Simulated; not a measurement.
# Infrared spectrum of Rb₂Te from first principles

Rb₂Te (space group Fm3̄m, No. 225); a = 8.261 Å. The modes were computed with LDA by linear response (a plane-wave cutoff of 420 eV and 6 × 6 × 6 k-points), at the computed lattice constants. Each line is drawn with a width of 4 cm⁻¹, chosen for the plot; the lines are those of transverse modes, and the longitudinal ones of polar modes lie higher.

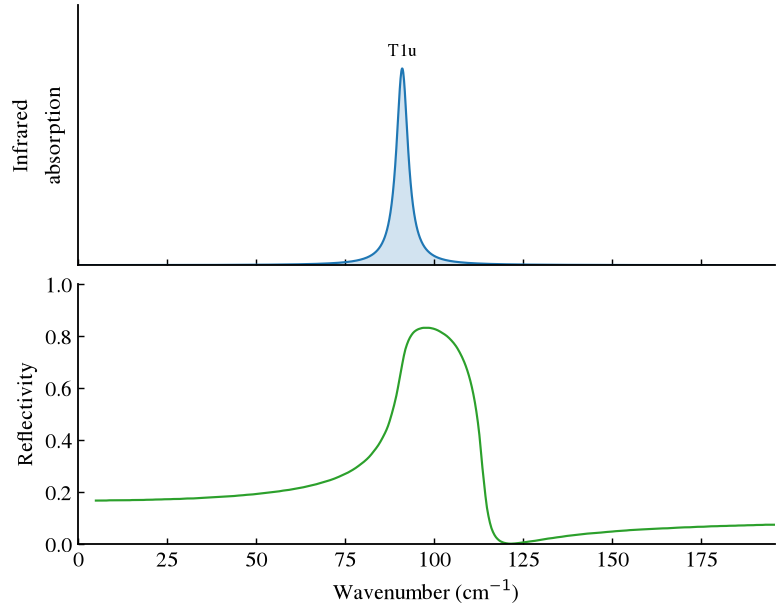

The primitive cell has three atoms, so there are 6 optical modes at the zone centre; they fall on two frequencies. Only the T1u mode at 91.0 cm⁻¹ shows in the infrared spectrum. The vibrations raise the dielectric constant from 3.63 (electrons alone) to 5.68. By the Lyddane–Sachs–Teller relation the longitudinal partner of the single infrared mode then lies at 114 cm⁻¹. More than 80 % of the light is reflected from about 95 to 105 cm⁻¹: the reststrahlen band. The reflectivity treats each mode as an oscillator whose damping is assumed to be 2 % of its frequency.

Whether Rb₂Te takes this structure at room conditions isn't tested here.

Measured cost: 23 s on 4 threads of Intel Xeon Platinum 8488C (Sapphire Rapids), shared host (DFPT phonons, LDA, Rb2Te, 3 atoms, k-mesh 6×6×6, cutoff 420 eV).
